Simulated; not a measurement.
# Bands by layer and vacuum level of the (110) face of bcc K (4-atom slab), part 3 of 3

How far below the vacuum do the levels of the (110) face of bcc K (4-atom slab) lie, and where along the normal do they sit?

DFT, PBEsol, plane-wave PAW, default files, scalar-relativistic.

So far. Step 3 (Layer-resolved bands, DOS and potential): The largest force component on a free atom is 0.014 eV/Å, so the atoms are at rest for these settings too. At the Fermi level the DOS is 3.33 states/eV a cell, and on the broadened curves K 4s holds 90 % of the total there.

### Step 4. Other settings: hamiltonian.dispersion = "d3bj"

This step: DFT, PBEsol, plane-wave PAW, default files, scalar-relativistic; changed: hamiltonian.dispersion = "d3bj".

Some settings are changed to see whether the read-outs move.

input.yaml reads:

```yaml
crystal:
  lattice:
    - [4.5249827348, 0.0, 0.0]
    - [-6.033310313, 4.2661946354, 0.0]
    - [0.0, 0.0, 24.0838987951]
  atoms:
    - { symbol: K, position: [1.0, 1.0, 0.730110143] }
    - { symbol: K, position: [1.0, 0.5, 0.576703381] }
    - { symbol: K, position: [1.0, 1.0, 0.423296619] }
    - { symbol: K, position: [1.0, 0.5, 0.269889857] }
kpoints:
  mp_grid: { grid: [14, 14, 1] }
scf:
  occupations: { method: fermi_dirac, width: 0.05 }
  n_extra_bands: 16
hamiltonian:
  xc: pbesol
  pseudopotentials: { kind: paw }
  dispersion: d3bj
output:
  forces: true
  write_potential: true
  volumetric_format: []
  dos:
    projected: true
    de: 0.05
    e_range: [-30, 12]
    method: { smearing: { sigma: 0.15, scheme: gaussian } }
```

On the command line:

```sh
$ dft run input.yaml --threads 4 --pin off --max-ram 10240MiB --backend cpu --events-out ev --progress --plain --runs-dir out
```

Numbers of over 12 decimals in the logs are rounded to 6 here.

What it wrote:

```text
[...]
Crystal: 4 atoms, lattice volume = 464.927 Å³
Basis set: ecut = 420 eV, 9121 PW (Γ), exchange–correlation on 64×100×324 points (8 copies of the dense FFT grid, shifted against one another)
Bands: 34, of which v1, the nominal top of the filled ones, is band 18 counted from 1 (17 counted from 0)
Symmetry: 8 space group operations
[...]
k-points: 57 of 196
[...]
SCF iter   1: F=—  HF=-6064.251201 eV  |F-HF|=—  |Δ(HF+E_count)|=         —  Δρ=1.17e-3  dr2=1.62e-1  ethr=1.77e-3  ⟨swp⟩=8.1  Hψ=11192  notcnv=0  defer=132
[...]
SCF iter   7: F=-6064.240316 eV  HF=-6064.240316 eV  |F-HF|=5.28e-9  |Δ(HF+E_count)|=   3.48e-8  Δρ=1.25e-6  dr2=1.78e-8  ethr=2.78e-10  ⟨swp⟩=19.5  Hψ=15121  notcnv=0
SCF 1 converged in 7 iterations: F = -6064.240316 eV  dr2 = 1.78e-8
[...]
SCF converged after 7 iterations
Free energy (F): -6064.240316 eV
[...]
Internal energy: -6064.213238 eV  (E = F + TS)
E sigma→0 (E₀):  -6064.226777 eV
Entropy (-TS):   -0.027078 eV (-6.769 meV/atom)
Fermi energy:    0.266778 eV
[...]
--- Forces (eV/Å), atoms counted from 1 ---
  atom   1  K     -0.00000000     0.00000000    -0.03547321
  atom   2  K      0.00000000    -0.00000000     0.00144826
  atom   3  K     -0.00000000     0.00000000    -0.00144826
  atom   4  K      0.00000000    -0.00000000     0.03547321
  max |Σ_I F_I| component: 0.00e0 eV/Å
--- Band table (eV; the first three rows and the last of 57) ---
  k-point 0: bands = [... 14 lower, -15.2059, -15.2059, -1.8013, -1.4275, -0.8034, -0.0131, 0.8937, 1.5635, ... 12 higher]
  k-point 1: bands = [... 14 lower, -15.2074, -15.2072, -1.7528, -1.3799, -0.7570, 0.0322, 0.9236, 1.6007, ... 12 higher]
  k-point 2: bands = [... 14 lower, -15.2106, -15.2090, -1.6085, -1.2386, -0.6194, 0.1661, 1.0128, 1.7095, ... 12 higher]
  k-point 56: bands = [... 14 lower, -15.2392, -15.2145, 0.8487, 1.0342, 1.2153, 1.2273, 1.5870, 1.6900, ... 12 higher]
```

It took 9.9 s on 4 threads of Intel Xeon Platinum 8488C (Sapphire Rapids), shared host; peak memory 1.3 GiB.

Numbers from this step:

* free energy: -6064.2403 eV
* energy at zero smearing: -6064.2268 eV

The DOS has structure finer than the step of the table below, so its rows give means over 2 eV, whole bins alone (the curve runs from -17.7 to 3.67 eV). Peaks (eV: height): total -15.6: 52.7, 3.2: 10.7; K 4s -0.1: 3.18; K 4p* 3.2: 10.4; K 3p -15.6: 52.6.

* holds the states left over by the projection beside any projected weight of its own. Table of DOS by E, zero at the Fermi level; means over each step; values in states/eV/cell:

```
E (eV)   total    K 4s   K 4p*    K 3p
   -16    12.0  0.0215       0    12.0
   -14  7.9e-5       0       0  7.8e-5
   -12       0       0       0       0
   -10       0       0       0       0
    -8       0       0       0       0
    -6       0       0       0       0
    -4       0       0       0       0
    -2   0.683   0.671  0.0117       0
     0    3.35    2.48   0.873       0
     2    6.83   0.505    6.32       0
```

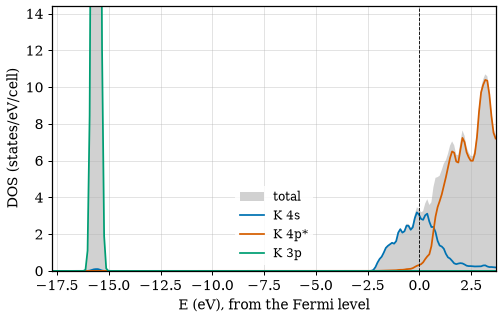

DOS against E. The peaks of deep states run off the scale.

Maxima picked by a test of local sharpness, so broad peaks and shoulders can be missing; peaks within 0.45 eV of a curve's cut are left out. Valence peaks, by row:

```
photon energy (eV)  binding energy (eV)  height (% of the maximum within 13 eV)  main shell  its share (%)
              21.2                 0.25                                     100        K 4s          97.53
              40.8                15.65                                    6104        K 3p          99.98
              40.8                 0.25                                     100        K 4s          95.86
              1487                 15.6                                    7483        K 3p          99.98
              1487                 0.25                                     100        K 4s          95.61
              5415                 15.6                                    2548        K 3p          99.94
              5415                 0.25                                     100        K 4s           98.5
              9252                 15.6                                    1577        K 3p           99.9
              9252                 0.25                                     100        K 4s          99.07
```

Spectra as before, but with a recipe of its own (widths, and in some runs the light), which changes peak heights and what is resolved: Gaussian 0.3 eV, Lorentzian 0.05 eV plus 0.03 times the binding energy, unpolarised light, analyser at 54.7°, emission 45° from the normal, Fermi edge at 300 K; some photon energies differ too.

The work function move by 0.00 eV at most against the base run, as it must, since a dispersion term adds to energy and forces alone.

### Step 5. Results

```yaml
work_function: 2.42 eV
```

What this shows: The Fermi level of the (110) face of bcc K (4-atom slab) lies 2.42 eV below the vacuum. At 21.2 eV the valence spectrum has its highest listed peak within 10.8 eV at 0.3 eV (K 4s). At 1486.7 eV the valence spectrum has its highest listed peak within 13 eV at 0.3 eV (K 4s), and the deeper K 3p line at 15.6 eV is higher still (without the spin–orbit splitting that a measurement shows). The shell named is the one with most of the intensity, cross sections included, not always the one with most states there. Small or evenly spaced maxima in the DOS and spectra can be ripples of the k-mesh or the slab's few quantum-well levels. The slab's own atoms span 11.1 Å, so bulk bands appear as a few quantum-well levels, and states of the two faces can mix.

[Logs are printed without paths, hosts, clocks, repeated set-up lines and the standing remarks that a program may print on its own settings, such as how far it seeks lower states.]

[Hosts, paths, dates, database ids (printed as entryN), source tags and the programs' standing remarks are cut or masked in the printed files.]

[Maps of the electrostatic potential energy from the program leave out the sawtooth potential of an applied field or a dipole correction, so their vacuum need not be flat; work functions include it.]
